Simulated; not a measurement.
## Elastic-constant calculation of K

System: K (Fm-3m, 1 atom in the cell).
Method: DFT, LDA, plane waves, PAW, no spin polarisation.

The structure derives from an entry of the Crystallography Open Database. Figures and captions count atoms from 1; the log counts them from 0 in places.

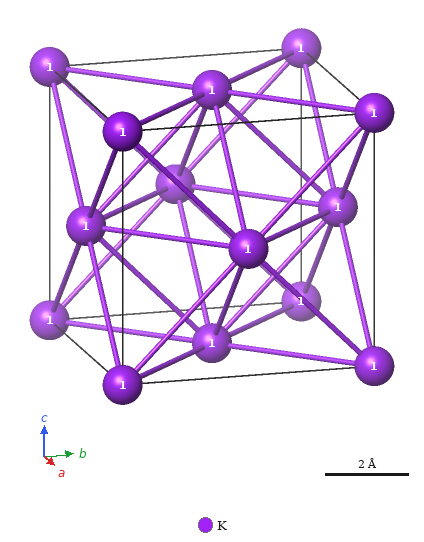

Fig. 1: The structure (ball-and-stick view of the cell 4 times as large as that of the calculation, set on its symmetry axes, seen slightly off an axis; atoms are numbered from 1 in the order of the input). An atom can appear more than once, as a periodic image.

The input
```yaml
crystal:
  lattice:
    - [0.0, 3.18037514441, 3.18037514441]
    - [3.18037514441, 0.0, 3.18037514441]
    - [3.18037514441, 3.18037514441, 0.0]
  atoms:
    - { symbol: K, position: [0.0, 0.0, 0.0] }
kpoints:
  mp_grid: { grid: [18, 18, 18] }
scf:
  occupations: { method: fermi_dirac, width: 0.08 }
  algorithm: direct_min
  initial_density: { chi_scale: 0.3 }
  mixing: { preconditioner: kerker_dos }
hamiltonian:
  xc: lda
  pseudopotentials: { kind: paw }
elastic:
  mode: relaxed_ion
  stencil: four_point
  amplitude: 0.005
```

Launch command:
```bash
dft run input.yaml --threads 1 --pin off --max-ram 2560MiB --backend cpu --events-out ev --progress --plain --runs-dir out
```

What the program printed
```
Engine: dft, aarch64-unknown-linux-gnu
Pseudopotentials: kind: paw
Pseudopotential: K, paw, valence charge 9, recommended cutoff 420 eV (normal), K.paw
Functional definition: SPW92
  exchange = slater_x
  correlation = pw_c
Crystal: 1 atoms, lattice volume = 64.338 Å³
Basis set: ecut = 420 eV, 1243 PW (Γ)
Bands: 9, of which v1, the nominal top of the filled ones, is band 5 counted from 1 (4 counted from 0)
Symmetry: 48 space group operations
Space group: Fm-3m (ITA 225), of the structure as read, at distance tolerance 4.0e-5 Å
k-points: 195 of 5832
Non-local potential: K, projectors of the file, l = 0: 3, l = 1: 2, l = 2: 2
PAW form: soft (Blöchl's): semilocal exchange-correlation on the pseudo side does not see the compensation charge
PAW frozen core: K, regenerated for the run's functional, and the local potential with it (the file was generated under x = pbe(κ = 0.804, μ = 0.2195149727645171), c = pbe(β = 0.06672455060314922))
PAW one-centre angular grid: K, 110 points (default); XC on 64 Gauss nodes
Initial density: superposition of atomic densities (chi_scale 0.3, normalization cell)
Initial wavefunctions: pseudopotential atomic-orbital guess
Functional: x = slater, c = lda
iter 1 solved again at ethr=3.00e-4 eV; its pass at ethr=1.00e-1 eV (dr2=2.70e-2 eV) is discarded
SCF iter   1: F=—  HF=-1496.272848 eV  |F-HF|=—  |Δ(HF+E_count)|=         —  Δρ=5.31e-3  dr2=2.83e-2  ethr=3.00e-4  ⟨swp⟩=7.7  Hψ=13738  notcnv=1
SCF iter   2: F=—  HF=-1496.261505 eV  |F-HF|=—  |Δ(HF+E_count)|=   1.13e-2  Δρ=3.03e-3  dr2=5.12e-3  ethr=3.00e-4  ⟨swp⟩=3.9  Hψ=5499  notcnv=0  defer=35
iter 3 solved again at ethr=6.28e-7 eV; its pass at ethr=5.69e-5 eV (dr2=5.65e-5 eV) is discarded
SCF iter   3: F=—  HF=-1496.259050 eV  |F-HF|=—  |Δ(HF+E_count)|=   2.46e-3  Δρ=3.50e-4  dr2=6.02e-5  ethr=6.28e-7  ⟨swp⟩=2.9  Hψ=6949  notcnv=0  defer=1
SCF iter   4: F=—  HF=-1496.259020 eV  |F-HF|=—  |Δ(HF+E_count)|=   2.94e-5  Δρ=7.16e-6  dr2=2.69e-8  ethr=6.28e-7  ⟨swp⟩=2.0  Hψ=2706  notcnv=0  defer=1
SCF iter   5: F=—  HF=-1496.259020 eV  |F-HF|=—  |Δ(HF+E_count)|=   1.17e-8  Δρ=3.81e-7  dr2=5.91e-11  ethr=2.99e-10  ⟨swp⟩=4.4  Hψ=3974  notcnv=0
SCF iter   6: F=—  HF=-1496.259020 eV  |F-HF|=—  |Δ(HF+E_count)|=  6.23e-11  Δρ=2.63e-8  dr2=2.52e-13  ethr=1.00e-12  ⟨swp⟩=4.1  Hψ=3945  notcnv=0
SCF iter   7: F=-1496.259020 eV  HF=-1496.259020 eV  |F-HF|=0.00e0  |Δ(HF+E_count)|=  9.09e-13  Δρ=4.40e-9  dr2=1.04e-14  ethr=1.00e-12  ⟨swp⟩=2.0  Hψ=2704  notcnv=0
SCF 1 converged in 7 iterations: F = -1496.259020 eV  dr2 = 1.04e-14
  Residual-converged pass: ⟨swp⟩=4.1  Hψ=4119  notcnv=0  max |occ|·‖R‖ = 9.9e-9 eV (tolerance 1.0e-8 eV)  dr2=2.00e-14  dr2_onsite=1.92e-15  max |Δocc| = 4.9e-9
  greatest PAW one-centre occupation: 0.986 electrons in one spin orbital (limit 2), on the K atom at site 0 (counted from 0), in its partial waves of l = 0
Crystal: 1 atoms, lattice volume = 63.694 Å³
Symmetry: 16 space group operations
k-points: 480 of 5832
Initial density: handed on by an earlier stage of this run
Initial wavefunctions: those handed on with the density
iter 1 solved again at ethr=6.31e-7 eV; its pass at ethr=1.00e-1 eV (dr2=5.68e-5 eV) is discarded
SCF iter   1: F=—  HF=-1496.258906 eV  |F-HF|=—  |Δ(HF+E_count)|=         —  Δρ=7.75e-5  dr2=5.37e-6  ethr=6.31e-7  ⟨swp⟩=5.0  Hψ=22872  notcnv=0  defer=4
iter 2 solved again at ethr=3.81e-9 eV; its pass at ethr=5.96e-8 eV (dr2=3.43e-7 eV) is discarded
SCF iter   2: F=—  HF=-1496.258904 eV  |F-HF|=—  |Δ(HF+E_count)|=   1.66e-6  Δρ=2.39e-5  dr2=3.40e-7  ethr=3.81e-9  ⟨swp⟩=2.4  Hψ=15146  notcnv=0
SCF iter   3: F=—  HF=-1496.258904 eV  |F-HF|=—  |Δ(HF+E_count)|=   1.70e-7  Δρ=2.07e-6  dr2=9.67e-10  ethr=3.78e-9  ⟨swp⟩=2.1  Hψ=6663  notcnv=0
SCF iter   4: F=—  HF=-1496.258904 eV  |F-HF|=—  |Δ(HF+E_count)|=  9.78e-10  Δρ=1.68e-7  dr2=7.80e-12  ethr=1.07e-11  ⟨swp⟩=4.6  Hψ=10137  notcnv=0
SCF iter   5: F=—  HF=-1496.258904 eV  |F-HF|=—  |Δ(HF+E_count)|=  4.32e-12  Δρ=1.42e-8  dr2=8.30e-14  ethr=1.00e-12  ⟨swp⟩=2.1  Hψ=6695  notcnv=0
SCF iter   6: F=-1496.258904 eV  HF=-1496.258904 eV  |F-HF|=2.27e-13  |Δ(HF+E_count)|=  9.09e-13  Δρ=2.15e-9  dr2=1.82e-15  ethr=1.00e-12  ⟨swp⟩=2.0  Hψ=6653  notcnv=0
SCF 2 converged in 6 iterations: F = -1496.258904 eV  dr2 = 1.82e-15
  Residual-converged pass: ⟨swp⟩=4.1  Hψ=10193  notcnv=0  max |occ|·‖R‖ = 1.0e-8 eV (tolerance 1.0e-8 eV)  dr2=1.40e-15  dr2_onsite=3.52e-16  max |Δocc| = 3.4e-8
Crystal: 1 atoms, lattice volume = 64.981 Å³
iter 1 solved again at ethr=6.36e-9 eV; its pass at ethr=1.00e-1 eV (dr2=5.72e-7 eV) is discarded
SCF iter   1: F=—  HF=-1496.258935 eV  |F-HF|=—  |Δ(HF+E_count)|=         —  Δρ=7.26e-6  dr2=7.14e-9  ethr=6.36e-9  ⟨swp⟩=4.6  Hψ=17779  notcnv=0  defer=3
iter 2 solved again at ethr=1.75e-12 eV; its pass at ethr=7.94e-11 eV (dr2=1.58e-10 eV) is discarded
SCF iter   2: F=—  HF=-1496.258935 eV  |F-HF|=—  |Δ(HF+E_count)|=   8.46e-8  Δρ=5.44e-7  dr2=1.61e-10  ethr=1.75e-12  ⟨swp⟩=3.7  Hψ=16815  notcnv=0
SCF iter   3: F=—  HF=-1496.258935 eV  |F-HF|=—  |Δ(HF+E_count)|=  7.64e-11  Δρ=1.25e-7  dr2=6.90e-12  ethr=1.75e-12  ⟨swp⟩=3.0  Hψ=8140  notcnv=0
SCF iter   4: F=-1496.258935 eV  HF=-1496.258935 eV  |F-HF|=0.00e0  |Δ(HF+E_count)|=  2.27e-12  Δρ=6.41e-9  dr2=1.83e-14  ethr=1.00e-12  ⟨swp⟩=2.0  Hψ=6640  notcnv=0
SCF 3 converged in 4 iterations: F = -1496.258935 eV  dr2 = 1.83e-14
  Residual-converged pass: ⟨swp⟩=4.2  Hψ=10925  notcnv=0  max |occ|·‖R‖ = 1.0e-8 eV (tolerance 1.0e-8 eV)  dr2=3.99e-14  dr2_onsite=3.87e-15  max |Δocc| = 5.7e-9
Crystal: 1 atoms, lattice volume = 64.659 Å³
SCF iter   1: F=—  HF=-1496.259002 eV  |F-HF|=—  |Δ(HF+E_count)|=         —  Δρ=1.68e-6  dr2=3.83e-11  ethr=1.00e-12  ⟨swp⟩=6.6  Hψ=17139  notcnv=0
SCF iter   2: F=-1496.259002 eV  HF=-1496.259002 eV  |F-HF|=4.55e-13  |Δ(HF+E_count)|=   5.59e-9  Δρ=2.79e-9  dr2=2.93e-15  ethr=1.00e-12  ⟨swp⟩=2.0  Hψ=6638  notcnv=0
SCF 4 converged in 2 iterations: F = -1496.259002 eV  dr2 = 2.93e-15
  Residual-converged pass: ⟨swp⟩=3.9  Hψ=9372  notcnv=0  max |occ|·‖R‖ = 1.0e-8 eV (tolerance 1.0e-8 eV)  dr2=4.16e-15  dr2_onsite=4.50e-16  max |Δocc| = 7.2e-10
Crystal: 1 atoms, lattice volume = 64.016 Å³
SCF iter   1: F=—  HF=-1496.258988 eV  |F-HF|=—  |Δ(HF+E_count)|=         —  Δρ=6.84e-7  dr2=6.95e-12  ethr=1.00e-12  ⟨swp⟩=7.0  Hψ=17710  notcnv=0
SCF iter   2: F=-1496.258988 eV  HF=-1496.258988 eV  |F-HF|=2.27e-13  |Δ(HF+E_count)|=  8.70e-10  Δρ=2.82e-9  dr2=1.32e-15  ethr=1.00e-12  ⟨swp⟩=2.0  Hψ=6637  notcnv=0
SCF 5 converged in 2 iterations: F = -1496.258988 eV  dr2 = 1.32e-15
  Residual-converged pass: ⟨swp⟩=4.0  Hψ=9485  notcnv=0  max |occ|·‖R‖ = 1.0e-8 eV (tolerance 1.0e-8 eV)  dr2=1.52e-15  dr2_onsite=4.60e-16  max |Δocc| = 2.4e-11
Crystal: 1 atoms, lattice volume = 64.336 Å³
Symmetry: 8 space group operations
k-points: 865 of 5832
iter 1 solved again at ethr=1.19e-7 eV; its pass at ethr=1.00e-1 eV (dr2=1.07e-5 eV) is discarded
SCF iter   1: F=—  HF=-1496.258959 eV  |F-HF|=—  |Δ(HF+E_count)|=         —  Δρ=3.06e-5  dr2=2.09e-7  ethr=1.19e-7  ⟨swp⟩=5.1  Hψ=39955  notcnv=0  defer=4
iter 2 solved again at ethr=2.45e-11 eV; its pass at ethr=2.32e-9 eV (dr2=2.21e-9 eV) is discarded
SCF iter   2: F=—  HF=-1496.258959 eV  |F-HF|=—  |Δ(HF+E_count)|=   1.07e-7  Δρ=2.35e-6  dr2=2.59e-9  ethr=2.45e-11  ⟨swp⟩=4.2  Hψ=31494  notcnv=0  defer=2
SCF iter   3: F=—  HF=-1496.258959 eV  |F-HF|=—  |Δ(HF+E_count)|=  8.84e-10  Δρ=1.74e-7  dr2=8.74e-12  ethr=2.45e-11  ⟨swp⟩=2.2  Hψ=12161  notcnv=0  defer=1
SCF iter   4: F=—  HF=-1496.258959 eV  |F-HF|=—  |Δ(HF+E_count)|=  3.41e-12  Δρ=1.22e-8  dr2=5.73e-14  ethr=1.00e-12  ⟨swp⟩=2.5  Hψ=12502  notcnv=0
SCF iter   5: F=-1496.258959 eV  HF=-1496.258959 eV  |F-HF|=2.27e-13  |Δ(HF+E_count)|=  4.55e-13  Δρ=2.45e-9  dr2=1.23e-15  ethr=1.00e-12  ⟨swp⟩=2.0  Hψ=11973  notcnv=0
SCF 6 converged in 5 iterations: F = -1496.258959 eV  dr2 = 1.23e-15
  Residual-converged pass: ⟨swp⟩=4.2  Hψ=19266  notcnv=0  max |occ|·‖R‖ = 9.9e-9 eV (tolerance 1.0e-8 eV)  dr2=2.56e-15  dr2_onsite=3.07e-16  max |Δocc| = 6.2e-9
iter 1 solved again at ethr=1.09e-9 eV; its pass at ethr=1.00e-1 eV (dr2=9.78e-8 eV) is discarded
SCF iter   1: F=—  HF=-1496.258959 eV  |F-HF|=—  |Δ(HF+E_count)|=         —  Δρ=3.14e-6  dr2=7.04e-10  ethr=1.09e-9  ⟨swp⟩=4.9  Hψ=31805  notcnv=0  defer=4
iter 2 solved again at ethr=1.00e-12 eV; its pass at ethr=7.82e-12 eV (dr2=3.11e-11 eV) is discarded
SCF iter   2: F=—  HF=-1496.258959 eV  |F-HF|=—  |Δ(HF+E_count)|=   1.76e-8  Δρ=2.31e-7  dr2=3.01e-11  ethr=1.00e-12  ⟨swp⟩=2.2  Hψ=28647  notcnv=0
SCF iter   3: F=—  HF=-1496.258959 eV  |F-HF|=—  |Δ(HF+E_count)|=  1.11e-11  Δρ=5.42e-8  dr2=1.42e-12  ethr=1.00e-12  ⟨swp⟩=2.1  Hψ=12041  notcnv=0
SCF iter   4: F=-1496.258959 eV  HF=-1496.258959 eV  |F-HF|=4.55e-13  |Δ(HF+E_count)|=  2.27e-13  Δρ=4.56e-9  dr2=8.07e-15  ethr=1.00e-12  ⟨swp⟩=2.0  Hψ=11971  notcnv=0
SCF 7 converged in 4 iterations: F = -1496.258959 eV  dr2 = 8.07e-15
  Residual-converged pass: ⟨swp⟩=4.2  Hψ=18810  notcnv=0  max |occ|·‖R‖ = 9.9e-9 eV (tolerance 1.0e-8 eV)  dr2=2.13e-14  dr2_onsite=2.42e-15  max |Δocc| = 1.8e-9
Crystal: 1 atoms, lattice volume = 64.337 Å³
SCF iter   1: F=—  HF=-1496.259005 eV  |F-HF|=—  |Δ(HF+E_count)|=         —  Δρ=1.20e-6  dr2=1.92e-11  ethr=1.00e-12  ⟨swp⟩=6.1  Hψ=28769  notcnv=0
SCF iter   2: F=-1496.259005 eV  HF=-1496.259005 eV  |F-HF|=4.55e-13  |Δ(HF+E_count)|=   2.78e-9  Δρ=2.35e-9  dr2=1.52e-15  ethr=1.00e-12  ⟨swp⟩=2.0  Hψ=11976  notcnv=0
SCF 8 converged in 2 iterations: F = -1496.259005 eV  dr2 = 1.52e-15
  Residual-converged pass: ⟨swp⟩=3.8  Hψ=16744  notcnv=0  max |occ|·‖R‖ = 1.0e-8 eV (tolerance 1.0e-8 eV)  dr2=2.34e-15  dr2_onsite=2.50e-16  max |Δocc| = 3.1e-10
SCF iter   1: F=—  HF=-1496.259005 eV  |F-HF|=—  |Δ(HF+E_count)|=         —  Δρ=1.20e-6  dr2=1.92e-11  ethr=1.00e-12  ⟨swp⟩=6.6  Hψ=31065  notcnv=0
SCF iter   2: F=-1496.259005 eV  HF=-1496.259005 eV  |F-HF|=2.27e-13  |Δ(HF+E_count)|=   2.78e-9  Δρ=2.89e-9  dr2=3.81e-15  ethr=1.00e-12  ⟨swp⟩=2.0  Hψ=11974  notcnv=0
SCF 9 converged in 2 iterations: F = -1496.259005 eV  dr2 = 3.81e-15
  Residual-converged pass: ⟨swp⟩=3.8  Hψ=16911  notcnv=0  max |occ|·‖R‖ = 1.0e-8 eV (tolerance 1.0e-8 eV)  dr2=4.93e-15  dr2_onsite=5.17e-16  max |Δocc| = 1.4e-9
SCF converged after 7 iterations
Stability not checked: this state was not tested for a lower state beside it, because a direct minimisation reached the state, and no test of it is asked (direct_minimisation; see scf.lower_state_search)
Free energy (F): -1496.259020 eV
Harris-Foulkes:  -1496.259020 eV  (|F-HF|=0.00e0)
Internal energy: -1496.243538 eV  (E = F + TS)
E sigma→0 (E₀):  -1496.251279 eV
Entropy (-TS):   -0.015483 eV (-15.483 meV/atom)
Fermi energy:    2.142638 eV
--- Per-component energies (eV) ---
  E_band       = -138.007660
  E_kinetic    = 251.930359
  E_local      = -725.738992  (includes V_loc(G=0)·N_el)
  E_nonlocal   = 15.794956
  E_hartree    = 256.072334
  E_xc         = -131.453911
  E_vxc        = -161.539857  (∫ρ·V_xc dr)
  E_paw        = -742.742519  (= ΣΔE_a)
  E_vpaw       = -30.598787  (= ΣTr[D̂ρ^β])
  E_aug_tail   = -0.000003  (compensation charges beyond the density's cutoff)
  E_ewald      = -420.363261
  E_core_change = 0.257500  (= ΣΔE_core)
  E_smearing   = -0.015483  (= −TS)
  E_closure    = -0.000000  (closes the sum)
  Σ components = -1496.259020   (vs F -1496.259020, Δ=0.00e0)
--- Forces (eV/Å), atoms counted from 1 ---
  atom   1  K      0.00000000     0.00000000    -0.00000000
  max |Σ_I F_I| component: 2.10e-30 eV/Å
--- Stress (GPa, compression-positive) ---
        0.003631      -0.000000      -0.000000
        0.000000       0.003631      -0.000000
        0.000000       0.000000       0.003631
  P = ⅓ Tr σ = 0.0036 GPa (0.036 kbar)
--- Band table (eV; the first three rows and the last of 195) ---
  k-point 0: bands = ["-29.6531", "-13.2827", "-13.2827", "-13.2827", "-0.2277", "6.3422", "6.3422", "6.3422", "7.6479"]
  k-point 1: bands = ["-29.6529", "-13.2862", "-13.2832", "-13.2832", "-0.1868", "6.2402", "6.3599", "6.3599", "7.6125"]
  k-point 2: bands = ["-29.6523", "-13.2960", "-13.2845", "-13.2845", "-0.0650", "5.9688", "6.4045", "6.4045", "7.5301"]
  k-point 194: bands = ["-29.6431", "-13.3605", "-13.3494", "-13.3239", "3.5343", "3.8961", "4.0074", "5.3942", "8.2894"]
--- Elastic constants: 2 strain directions × 4 members + reference (group order 48) ---
  dense FFT box of the reference and of every strained cell: 32×32×32
  strains applied: 11, 23; error gains: componentwise 1.00 (the most a stress slope's error grows in a printed constant), spectral 1.73 (1 for all six strains in a standard setting)
  C = ∂σ_k/∂η_j (tension-positive GPa; Voigt order 11 22 33 23 13 12):
         5.031      4.147      4.147      0.000      0.000     -0.000
         4.147      5.031      4.147     -0.000     -0.000     -0.000
         4.147      4.147      5.031     -0.000      0.000      0.000
        -0.000      0.000     -0.000      3.058      0.000     -0.000
         0.000     -0.000      0.000     -0.000      3.058     -0.000
         0.000     -0.000     -0.000     -0.000      0.000      3.058
  reference stress σ⁰ (GPa):     -0.004     -0.004     -0.004      0.000      0.000     -0.000
  C* (energy form; C + prestress term) asymmetry max|C*_kj − C*_jk| = 2.665e-15 GPa — a small one proves nothing (zero by symmetry where the batch's group is 432, −43m or m−3m); a large one is finite-difference/SCF noise where every solve meets its electron count
  moduli (Voigt/Reuss/Hill, GPa): K = 4.44/4.44/4.44   G = 2.01/0.91/1.46   E = 3.95   ν = 0.352
  mechanically stable: yes (min eigenvalue of sym C = 0.88 GPa)
  strain η (Voigt 11):  stress-route row diagonal C_11 = 5.03 GPa, energy-path curvature d²(F+E_count+ΔE)/dδ²/Ω₀ = 5.03 GPa
    cells at ±δ against ±2δ: C21 4.15 and 4.15 GPa, apart by 0.02 % of the column's largest entry
         δ    σ_11 (GPa)             F (eV)   n_scf  n_hpsi   n_pw
    -1.000e-2      -0.0546       -1496.2589039       6  176271   1271   relax 0 steps, max|allowed force component| 0.00e0 eV/Å
    -5.000e-3      -0.0290       -1496.2589877       2   52104   1279   relax 0 steps, max|allowed force component| 0.00e0 eV/Å
     5.000e-3       0.0214       -1496.2590024       2   51439   1295   relax 0 steps, max|allowed force component| 0.00e0 eV/Å
     1.000e-2       0.0460       -1496.2589346       4  113647   1299   relax 0 steps, max|allowed force component| 0.00e0 eV/Å
  strain η (Voigt 23):  stress-route row diagonal C_44 = 3.06 GPa, energy-path curvature d²(F+E_count+ΔE)/dδ²/Ω₀ = 3.06 GPa
    cells at ±δ against ±2δ: C44 3.06 and 3.06 GPa, apart by 0.01 % of the column's largest entry
         δ    σ_23 (GPa)             F (eV)   n_scf  n_hpsi   n_pw
    -1.000e-2      -0.0306       -1496.2589589       5  258036   1281   relax 0 steps, max|allowed force component| 0.00e0 eV/Å
    -5.000e-3      -0.0153       -1496.2590050       2   92868   1282   relax 0 steps, max|allowed force component| 0.00e0 eV/Å
     5.000e-3       0.0153       -1496.2590050       2   90459   1282   relax 0 steps, max|allowed force component| 0.00e0 eV/Å
     1.000e-2       0.0306       -1496.2589589       4  199291   1281   relax 0 steps, max|allowed force component| 0.00e0 eV/Å
```

File elastic.tsv
```
# convention: tension-positive GPa; Voigt order 11 22 33 23 13 12; engineering shear strains; stresses and constants hold the Pulay correction, whose part of sigma0, of c and of each member's stress the lines and columns named pulay_correction_..._gpa give (of
# sigma0_gpa = -3.6309911489e-3 -3.6309911489e-3 -3.6309911489e-3 8.6854169364e-18 0.0000000000e0 -8.6854169364e-18
# pulay_correction_sigma0_gpa = -1.9016224624e-3 -1.9016224624e-3 -1.9016224624e-3 -3.1806946789e-21 -1.7670525994e-21 -1.0602315596e-21
# c_energy_asymmetry_gpa = 2.6645352591e-15
# group_order = 48
# error_gain_componentwise = 1.0000000000e0	error_gain_spectral = 1.7320508076e0
# k_voigt_gpa = 4.4413890631e0	k_reuss_gpa = 4.4413890631e0	k_hill_gpa = 4.4413890631e0
# g_voigt_gpa = 2.0117750277e0	g_reuss_gpa = 9.0847456444e-1	g_hill_gpa = 1.4601247961e0
# youngs_gpa = 3.9477602822e0	poisson = 3.5185714701e-1
# min_eigenvalue_gpa = 8.8441826985e-1	stable = true
# k	c_k1_gpa	c_k2_gpa	c_k3_gpa	c_k4_gpa	c_k5_gpa	c_k6_gpa	c_energy_k1_gpa	c_energy_k2_gpa	c_energy_k3_gpa	c_energy_k4_gpa	c_energy_k5_gpa	c_energy_k6_gpa	pulay_correction_c_k1_gpa	pulay_correction_c_k2_gpa	pulay_correction_c_k3_gpa	pulay_correction_c_k4_gpa	pu
```

Key numbers

```csv
quantity,value
outcome,converged
space group (tolerance 0.01 Å),Fm-3m (225)
electrons treated,9
free energy,−1496.2590 eV
Fermi energy,2.143 eV
pressure,0.00 GPa
largest force (length of the vector),under 0.001 eV/Å
hardware,"1 thread of Arm Neoverse V2, 24 GiB of memory available, shared host"
wall time,3.2 min
peak memory,1.1 GiB
```

Notes

Settings chosen away from the usual ones: scf.algorithm = "direct_min", scf.initial_density.chi_scale = 0.3, scf.mixing.preconditioner = "kerker_dos".
